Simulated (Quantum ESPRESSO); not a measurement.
# AlAs (F-43m): phonons by level of theory, part 2 of 6

Aim: how far do the phonons of AlAs (F-43m) hang on the functional and the potentials?

Quantum ESPRESSO 7.5; DFT LDA, scalar-relativistic, plane waves, PseudoDojo norm-conserving pseudopotentials.

So far. Step 2 (A first look): A gap of 1.3 eV opens on this mesh, so the crystal is taken as an insulator; the start stands at -1.5 GPa. Step 4 (Ground state): The cell stands at -0.12 GPa, close enough for phonons.

### Step 5. Linear response at Γ

At q = 0 one unit cell holds all displacements; symmetry groups them into irreducible representations that are solved one by one. The response to a field gives ε∞ and the Born charges, which polar modes need.

ph.in

```
phonons
&INPUTPH
  prefix = 'x'
  outdir = './tmp'
  fildyn = 'g.dyn'
  tr2_ph = 1.0d-18
  epsil  = .true.
/
0.000000000000 0.000000000000 0.000000000000
```

On the command line:

```console
$ OMP_NUM_THREADS=1 mpirun -n 4 ph.x -nk 4 -in ph.in > ph.out
```

The log of the run:

```text
[banners, grids, parts of the stress and lines that vanish by symmetry left out]
[banner, memory and clock lines left out]
Program PHONON v.7.5

     ./tmp/x.save/

     IMPORTANT: XC functional enforced from input :
     Exchange-correlation= PW
                           (   1   4   0   0   0   0   0)
     Any further DFT definition will be discarded
     Please, verify this is what you really want

     G-vector sticks info

     Reading collected, re-writing distributed wavefunctions in ./tmp/

     Number and degeneracy of irreps per q-point
       N         xq(1)         xq(2)         xq(3)   N irreps
       1   0.000000000   0.000000000   0.000000000       2
        3   3

     Calculation of q =    0.0000000   0.0000000   0.0000000

     phonons

     bravais-lattice index     =            0
     lattice parameter (alat)  =       7.5151  a.u.
     unit-cell volume          =     300.1220 (a.u.)^3
     number of atoms/cell      =            2
     number of atomic types    =            2
     kinetic-energy cut-off    =      80.0000  Ry
     charge density cut-off    =     320.0000  Ry
     convergence threshold     =      1.0E-18
     beta                      =       0.7000
     number of iterations used =            4
     Exchange-correlation= PW
                           (   1   4   0   0   0   0   0)

     celldm(1)=    7.51515  celldm(2)=    0.00000  celldm(3)=    0.00000
     celldm(4)=    0.00000  celldm(5)=    0.00000  celldm(6)=    0.00000

     crystal axes: (cart. coord. in units of alat)
               a(1) = ( -0.7071  0.0000  0.7071 )
               a(2) = (  0.0000  0.7071  0.7071 )
               a(3) = ( -0.7071  0.7071  0.0000 )

     reciprocal axes: (cart. coord. in units 2 pi/alat)
               b(1) = ( -0.7071 -0.7071  0.7071 )
               b(2) = (  0.7071  0.7071  0.7071 )
               b(3) = ( -0.7071  0.7071 -0.7071 )

     Atoms inside the unit cell:

     Cartesian axes

     site n.  atom      mass           positions (alat units)
        1  Al     26.9815   tau(    1) = (    0.00000    0.00000    0.00000  )
        2  As     74.9216   tau(    2) = (   -0.35355    0.35355    0.35355  )

     Computing dynamical matrix for
                    q = (   0.0000000   0.0000000   0.0000000 )

     25 Sym.Ops. (with q -> -q+G )

     G cutoff =  457.7891  (  29003 G-vectors)     FFT grid: ( 45, 45, 45)
     number of k points=    72
                       cart. coord. in units 2pi/alat
        k(    1) = (   0.0000000   0.0000000   0.0000000), wk =   0.0011574
        k(    2) = (  -0.0589256   0.0589256  -0.0589256), wk =   0.0092593
        k(    3) = (  -0.1178511   0.1178511  -0.1178511), wk =   0.0092593
        [... further k-points left out ...]

     PseudoPot. # 1 for Al read from file:
     ./pseudo/Al.upf
     Pseudo is Norm-conserving + core correction, Zval =  3.0
     Using radial grid of 1854 points,  6 beta functions with:
                l(1) =   0
                l(2) =   0
                l(3) =   1
                l(4) =   1
                l(5) =   2
                l(6) =   2

     PseudoPot. # 2 for As read from file:
     ./pseudo/As.upf
     Pseudo is Norm-conserving + core correction, Zval = 15.0
     Using radial grid of 1326 points,  6 beta functions with:
                l(1) =   0
                l(2) =   0
                l(3) =   1
                l(4) =   1
                l(5) =   2
                l(6) =   2

     Mode symmetry, T_d (-43m)  point group:

     Electric field:
     Dielectric constant
     Born effective charges as d Force / d E

     Atomic displacements:
     There are    2 irreducible representations

     Representation     1      3 modes -  To be done

     Representation     2      3 modes -  To be done

     Alpha used in Ewald sum =   2.8000

     Electric Fields Calculation

      iter #   1   av.it.:   8.2
      thresh= 1.000E-02 alpha_mix =  0.700 |ddv_scf|^2 =  2.044E-07

      iter #   2   av.it.:  14.9
      thresh= 4.521E-05 alpha_mix =  0.700 |ddv_scf|^2 =  1.725E-08

      iter #   3   av.it.:  15.7
      thresh= 1.313E-05 alpha_mix =  0.700 |ddv_scf|^2 =  5.986E-10

      iter #   4   av.it.:  15.5
      thresh= 2.447E-06 alpha_mix =  0.700 |ddv_scf|^2 =  7.413E-12

      iter #   5   av.it.:  15.1
      thresh= 2.723E-07 alpha_mix =  0.700 |ddv_scf|^2 =  2.390E-14

      iter #   6   av.it.:  14.2
      thresh= 1.546E-08 alpha_mix =  0.700 |ddv_scf|^2 =  6.052E-16

      iter #   7   av.it.:  15.4
      thresh= 2.460E-09 alpha_mix =  0.700 |ddv_scf|^2 =  3.609E-18

      iter #   8   av.it.:  15.5
      thresh= 1.900E-10 alpha_mix =  0.700 |ddv_scf|^2 =  4.429E-20

     End of electric fields calculation

          Dielectric constant in cartesian axis

          (       9.454205885       0.000000000       0.000000000 )
          (       0.000000000       9.454205885      -0.000000000 )
          (      -0.000000000      -0.000000000       9.454205885 )

          Effective charges (d Force / dE) in cartesian axis without acoustic sum rule applied (asr)

           atom    1  Al    Mean Z*:        2.13013
      Ex  (        2.13013       -0.00000       -0.00000 )
      Ey  (       -0.00000        2.13013       -0.00000 )
      Ez  (       -0.00000       -0.00000        2.13013 )
           atom    2  As    Mean Z*:       -2.13690
      Ex  (       -2.13690       -0.00000        0.00000 )
      Ey  (       -0.00000       -2.13690        0.00000 )
      Ez  (        0.00000       -0.00000       -2.13690 )

          Effective charges Sum: Mean:       -0.00678
             -0.00678       -0.00000        0.00000
             -0.00000       -0.00678       -0.00000
              0.00000        0.00000       -0.00678

          Effective charges (d Force / dE) in cartesian axis with asr applied:
           atom    1  Al    Mean Z*:        2.13352
      E*x (        2.13352        0.00000       -0.00000 )
      E*y (        0.00000        2.13352       -0.00000 )
      E*z (       -0.00000        0.00000        2.13352 )
           atom    2  As    Mean Z*:       -2.13352
      E*x (       -2.13352       -0.00000        0.00000 )
      E*y (       -0.00000       -2.13352        0.00000 )
      E*z (        0.00000       -0.00000       -2.13352 )

     Representation #   1 modes #   1   2   3

     Self-consistent Calculation

      iter #   1   av.it.:  10.9
      thresh= 1.000E-02 alpha_mix =  0.700 |ddv_scf|^2 =  4.338E-06

      iter #   2   av.it.:  15.9
      thresh= 2.083E-04 alpha_mix =  0.700 |ddv_scf|^2 =  1.072E-06

      iter #   3   av.it.:  15.4
      thresh= 1.035E-04 alpha_mix =  0.700 |ddv_scf|^2 =  6.361E-10

      iter #   4   av.it.:  13.6
      thresh= 2.522E-06 alpha_mix =  0.700 |ddv_scf|^2 =  3.390E-12

      iter #   5   av.it.:  14.6
      thresh= 1.841E-07 alpha_mix =  0.700 |ddv_scf|^2 =  9.153E-14

      iter #   6   av.it.:  14.1
      thresh= 3.025E-08 alpha_mix =  0.700 |ddv_scf|^2 =  9.161E-16

      iter #   7   av.it.:  15.0
      thresh= 3.027E-09 alpha_mix =  0.700 |ddv_scf|^2 =  1.715E-17

      iter #   8   av.it.:  14.3
      thresh= 4.142E-10 alpha_mix =  0.700 |ddv_scf|^2 =  9.825E-19

     End of self-consistent calculation

     Convergence has been achieved

     Representation #   2 modes #   4   5   6

     Self-consistent Calculation

      iter #   1   av.it.:   5.1
      thresh= 1.000E-02 alpha_mix =  0.700 |ddv_scf|^2 =  1.698E-09

      iter #   2   av.it.:  15.0
      thresh= 4.121E-06 alpha_mix =  0.700 |ddv_scf|^2 =  1.091E-10

      iter #   3   av.it.:  15.8
      thresh= 1.045E-06 alpha_mix =  0.700 |ddv_scf|^2 =  1.620E-11

      iter #   4   av.it.:  15.6
      thresh= 4.025E-07 alpha_mix =  0.700 |ddv_scf|^2 =  3.844E-13

      iter #   5   av.it.:  15.2
      thresh= 6.200E-08 alpha_mix =  0.700 |ddv_scf|^2 =  1.493E-15

      iter #   6   av.it.:  15.3
      thresh= 3.863E-09 alpha_mix =  0.700 |ddv_scf|^2 =  2.314E-17

      iter #   7   av.it.:  15.0
      thresh= 4.810E-10 alpha_mix =  0.700 |ddv_scf|^2 =  5.970E-19

     End of self-consistent calculation

     Convergence has been achieved

     Number of q in the star =    1
     List of q in the star:
          1   0.000000000   0.000000000   0.000000000

          Dielectric constant in cartesian axis

          (       9.454205885       0.000000000       0.000000000 )
          (       0.000000000       9.454205885      -0.000000000 )
          (      -0.000000000      -0.000000000       9.454205885 )

          Effective charges (d Force / dE) in cartesian axis without acoustic sum rule applied (asr)

           atom    1  Al    Mean Z*:        2.13013
      Ex  (        2.13013       -0.00000       -0.00000 )
      Ey  (       -0.00000        2.13013       -0.00000 )
      Ez  (       -0.00000       -0.00000        2.13013 )
           atom    2  As    Mean Z*:       -2.13690
      Ex  (       -2.13690       -0.00000        0.00000 )
      Ey  (       -0.00000       -2.13690        0.00000 )
      Ez  (        0.00000       -0.00000       -2.13690 )

          Effective charges Sum: Mean:       -0.00678
             -0.00678       -0.00000        0.00000
             -0.00000       -0.00678       -0.00000
              0.00000        0.00000       -0.00678

          Effective charges (d Force / dE) in cartesian axis with asr applied:
           atom    1  Al    Mean Z*:        2.13352
      E*x (        2.13352        0.00000       -0.00000 )
      E*y (        0.00000        2.13352       -0.00000 )
      E*z (       -0.00000        0.00000        2.13352 )
           atom    2  As    Mean Z*:       -2.13352
      E*x (       -2.13352       -0.00000        0.00000 )
      E*y (       -0.00000       -2.13352        0.00000 )
      E*z (        0.00000       -0.00000       -2.13352 )

     Diagonalizing the dynamical matrix

     q = (    0.000000000   0.000000000   0.000000000 )

 **************************************************************************
     freq (    1) =       0.122238 [THz] =       4.077409 [cm-1]
     freq (    2) =       0.122238 [THz] =       4.077409 [cm-1]
     freq (    3) =       0.122238 [THz] =       4.077409 [cm-1]
     freq (    4) =      10.759873 [THz] =     358.910740 [cm-1]
     freq (    5) =      10.759873 [THz] =     358.910740 [cm-1]
     freq (    6) =      10.759873 [THz] =     358.910740 [cm-1]
 **************************************************************************

     Mode symmetry, T_d (-43m)  point group:

     freq (   1-   3) =          4.1  [cm-1]   --> T_2  G_15 P_4   I+R
     freq (   4-   6) =        358.9  [cm-1]   --> T_2  G_15 P_4   I+R
```

Wall time 12 min (4 MPI ranks of Arm Neoverse N1, shared host).

Numbers from this step:

* miss of the charge sum rule: 0.006770 e
* largest acoustic frequency at the zone centre before the sum rule: 4.08 cm⁻¹
* highest optical zone-centre mode (no LO-TO term): 358.9 cm⁻¹
* lowest optical zone-centre mode: 358.9 cm⁻¹
* mean high-frequency dielectric constant: 9.454
* largest Born charge in size (third of the trace): 2.137 e

Born charge (rows field, columns displacement), before the sum rule (e), principal values of the symmetric part by kind of site:

| atom | atoms with these values | low | middle | high | mean |
| --- | --- | --- | --- | --- | --- |
| Al1 | 1 | 2.13 | 2.13 | 2.13 | 2.13 |
| As2 | 1 | -2.14 | -2.14 | -2.14 | -2.14 |

In full for Al1:

```
2.13 0.00 0.00
0.00 2.13 0.00
0.00 0.00 2.13
```

High-frequency dielectric tensor:

```
9.45 0.00 0.00
0.00 9.45 0.00
0.00 0.00 9.45
```

The acoustic modes at Γ come out as far as 4.1 cm⁻¹ from zero, where they should vanish, a small numerical error; the Born charges miss their sum rule by 0.0068 e, which is good.

### Step 6. Zone-centre analysis

A rigid shift of the crystal must cost nothing, but grids and finite bases break this; the acoustic sum rule is imposed before the matrix is diagonalised again. With Born charges the intensities follow, and the static dielectric tensor.

dynmat.in

```
&INPUT
  fildyn = 'g.dyn'
  asr    = 'simple'
  fileig = 'dynmat.eig'
  lperm  = .true.
/
```

On the command line:

```console
$ dynmat.x -in dynmat.in > dynmat.out
```

The log of the run:

```text
[banner, memory and clock lines left out]
Program DYNMAT v.7.5

     Reading Dynamical Matrix from file g.dyn
     ...Force constants read
     ...epsilon and Z* read
     A direction for q was not specified:TO-LO splitting will be absent

     Polarizability (A^3 units)
     multiply by 0.261913 for Clausius-Mossotti correction
        29.920175    0.000000   -0.000000
         0.000000   29.920175   -0.000000
         0.000000   -0.000000   29.920175

     IR activities are in (D/A)^2/amu units

# mode   [cm-1]    [THz]      IR
    1     -0.00   -0.0000    0.0000
    2      0.00    0.0000    0.0000
    3      0.00    0.0000    0.0000
    4    358.90   10.7595    5.2939
    5    358.90   10.7595    5.2939
    6    358.90   10.7595    5.2939

Electronic dielectric permittivity tensor (relative, adimensional)
         9.454206    0.000000   -0.000000
         0.000000    9.454206   -0.000000
         0.000000   -0.000000    9.454206

 ... with zone-center polar mode contributions
        11.425187    0.000000    0.000000
         0.000000   11.425187    0.000000
         0.000000    0.000000   11.425187
```

The job ended after 0.49 s (1 thread).

This step gave:

```yaml
mean_static_dielectric_constant: 11.43
```

Unit eigenvectors of the mass-weighted matrix after the sum rule; no LO-TO term. The modes at Γ (shares of kinetic energy by element, %):

| mode | frequency (cm⁻¹) | symmetry | Al % | As % |
| --- | --- | --- | --- | --- |
| 1 | 0.0 | acoustic | 26 | 74 |
| 2 | 0.0 | acoustic | 26 | 74 |
| 3 | 0.0 | acoustic | 26 | 74 |
| 4 | 358.9 | T2 | 74 | 26 |
| 5 | 358.9 | T2 | 74 | 26 |
| 6 | 358.9 | T2 | 74 | 26 |

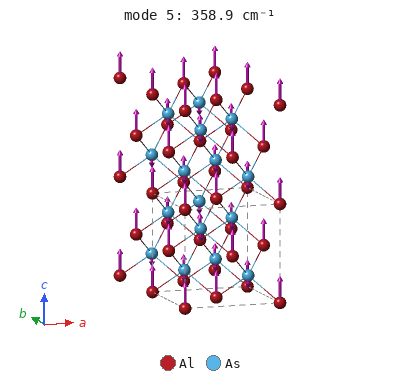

Displacement patterns of mode 5 at Γ; arrows are exaggerated. Bonds to atoms that aren't drawn are left out. 1×2×2 conventional cells are drawn. Some periodic images of atoms are drawn too.

Degenerate modes summed, no LO-TO term. Infrared lines, with heights relative to the strongest:

| position (cm⁻¹) | lines merged | label | IR intensity, relative |
| --- | --- | --- | --- |
| 359 | 3 | T2 | 100 |

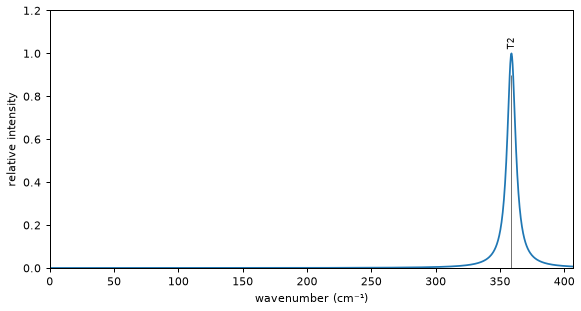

The infrared spectrum, broadened with Lorentzians of width 8 cm⁻¹; bars mark the lines.

Static dielectric tensor (ions relaxed, fixed cell):

```
11.43  0.00  0.00
 0.00 11.43  0.00
 0.00  0.00 11.43
```

The rule moves no optical mode by more than 0.1 cm⁻¹.

### Step 7. Modes along a direction of q (1 0 0)

A longitudinal polar mode sets up a macroscopic field that stiffens it; the term hangs on the direction from which q goes to zero.

dynmat.in

```
&INPUT
  fildyn = 'g.dyn'
  asr    = 'simple'
  fileig = 'dynmat.eig'
  q(1)   = 1.0
  q(2)   = 0.0
  q(3)   = 0.0
/
```

On the command line:

```console
$ dynmat.x -in dynmat.in > dynmat.out
```

The log of the run:

```text
[banner, memory and clock lines left out]
Program DYNMAT v.7.5

     Reading Dynamical Matrix from file g.dyn
     ...Force constants read
     ...epsilon and Z* read

     Polarizability (A^3 units)
     multiply by 0.261913 for Clausius-Mossotti correction
        29.920175    0.000000   -0.000000
         0.000000   29.920175   -0.000000
         0.000000   -0.000000   29.920175

     IR activities are in (D/A)^2/amu units

# mode   [cm-1]    [THz]      IR
    1     -0.00   -0.0000    0.0000
    2      0.00    0.0000    0.0000
    3      0.00    0.0000    0.0000
    4    358.90   10.7595    5.2939
    5    358.90   10.7595    5.2939
    6    394.54   11.8280    5.2939
```

It took 0.47 s on 1 thread.

Read from the output:

- highest mode moved by the LO-TO term: 394.5 cm⁻¹

Zone-centre frequencies as printed; negative means imaginary. Modes:

| mode | frequency (cm⁻¹) |
| --- | --- |
| 1 | 0 |
| 2 | 0 |
| 3 | 0 |
| 4 | 358.9 |
| 5 | 358.9 |
| 6 | 394.5 |

The field moves one mode, from 359 to 394 cm⁻¹; the others stay.

### Step 8. Relaxing the cell and atoms, PBE, PseudoDojo NC

Each level has its own equilibrium cell, and frequencies belong to that cell.

The potential files change with the level, under the same file names as before.

This step: DFT PBE, scalar-relativistic, plane waves, PseudoDojo norm-conserving pseudopotentials (Quantum ESPRESSO 7.5).

relax.in

```
&CONTROL
  calculation   = 'vc-relax'
  prefix        = 'x'
  outdir        = './tmp'
  pseudo_dir    = './pseudo'
  tprnfor       = .true.
  tstress       = .true.
  forc_conv_thr = 2.0d-05
  etot_conv_thr = 1.0d-07
  nstep         = 40
/
&SYSTEM
  ibrav       = 0
  nat         = 2
  ntyp        = 2
  ecutwfc     = 101
  occupations = 'fixed'
  nbnd        = 11
/
&ELECTRONS
  conv_thr         = 1.0d-11
  mixing_beta      = 0.7
  electron_maxstep = 100
/
&IONS
/
&CELL
  press_conv_thr = 0.2
/
ATOMIC_SPECIES
 Al     26.9815  Al.upf
 As     74.9216  As.upf
CELL_PARAMETERS angstrom
    -2.812054437    0.000000000    2.812054437
     0.000000000    2.812054437    2.812054437
    -2.812054437    2.812054437    0.000000000
ATOMIC_POSITIONS crystal
 Al     0.000000000   0.000000000   0.000000000
 As     0.250000000   0.250000000   0.250000000
K_POINTS automatic
 10 10 10 0 0 0
```

On the command line:

```console
$ OMP_NUM_THREADS=1 mpirun -n 4 pw.x -nk 4 -in relax.in > relax.out
```

The log of the run:

```text
[banners, grids, parts of the stress and lines that vanish by symmetry left out]
[banner, memory and clock lines left out]
Program PWSCF v.7.5

[...]
kinetic-energy cutoff     =     101.0000  Ry
     charge density cutoff     =     404.0000  Ry
     scf convergence threshold =      1.0E-11
[...]
energy convergence thresh.=      1.0E-07
     force convergence thresh. =      2.0E-05
     press convergence thresh. =      2.0E-01
     Exchange-correlation= PBE
                           (   1   4   3   4   0   0   0)
[...]
24 Sym. Ops. (no inversion) found
[...]
number of k points=    47
[...]
End of self-consistent calculation
[...]
highest occupied, lowest unoccupied level (ev):     6.7175    8.1229
!    total energy              =    -216.83846052 Ry
[...]
convergence has been achieved in  10 iterations
[...]
charge density cutoff     =     404.0000  Ry
     scf convergence threshold =      1.0E-13
[...]
press convergence thresh. =      2.0E-01
     Exchange-correlation= PBE
                           (   1   4   3   4   0   0   0)
[...]
24 Sym. Ops. (no inversion) found
[...]
number of k points=    47
[...]
c_bands:  1 eigenvalues not converged
     c_bands:  1 eigenvalues not converged
[...]
End of self-consistent calculation
[...]
highest occupied, lowest unoccupied level (ev):     6.1142    7.6134
!    total energy              =    -216.84074196 Ry
[...]
convergence has been achieved in  12 iterations
[...]
atom    1 type  1   force =     0.00000000   -0.00000000    0.00000000
     atom    2 type  2   force =    -0.00000000    0.00000000   -0.00000000
     Total force =     0.000000     Total SCF correction =     0.000000
[...]
total   stress  (Ry/bohr**3)                   (kbar)     P=        0.02
[...]
XML data file, charge density, pseudopotentials, collected wavefunctions
```

It took 2.3 min on 4 MPI ranks; 9.1 min of CPU time.

The steps of the relaxation:

| step | energy less that of the first step (eV) | largest force (eV/Å) | pressure (GPa) | volume (Å³) |
| --- | --- | --- | --- | --- |
| 1 | 0.0000 | 0.0000 | 4.15 | 44.47 |
| 2 | -0.0194 | 0.0000 | 2.44 | 45.42 |
| 3 | -0.0298 | 0.0000 | 0.74 | 46.48 |
| 4 | -0.0310 | 0.0000 | 0.04 | 46.96 |
| 5 | -0.0310 | 0.0000 | 0.00 | 46.98 |
| 6 | -0.0310 | 0.0000 | 0.00 | 46.98 |
| 7 | -0.0310 | 0.0000 | 0.00 | 46.98 |

| conventional cell, symmetrised | before | after | change |
| --- | --- | --- | --- |
| a (Å) | 5.624 | 5.728 | +1.8 % |
| b (Å) | 5.624 | 5.728 | +1.8 % |
| c (Å) | 5.624 | 5.728 | +1.8 % |
| volume (Å³/atom) | 22.24 | 23.49 | +5.6 % |

Final coordinates:

```xyz
2
Lattice="-2.8640 0.0000 2.8640 0.0000 2.8640 2.8640 -2.8640 2.8640 0.0000" Properties=species:S:1:pos:R:3 pbc="T T T"
Al    0.0000    0.0000    0.0000
As   -1.4320    1.4320    1.4320
```

This step gave:

| Property | Result |
| --- | --- |
| volume per atom | 23.49 Å³ |
| pressure | 0.002 GPa |
| gap on the k-mesh | 1.499 eV |

The volume changes by +5.6 % from the cell with which this run began.

(Part 2 of 6 ends here.)

[Host names and launcher messages were left out of these logs when they were recorded.]

[Logs are printed without paths, hosts, clocks, repeated set-up lines and the standing remarks that a program may print on its own settings, such as how far it seeks lower states.]

[Hosts, paths, dates, database ids (printed as entryN), source tags and the programs' standing remarks are cut or masked in the printed files.]
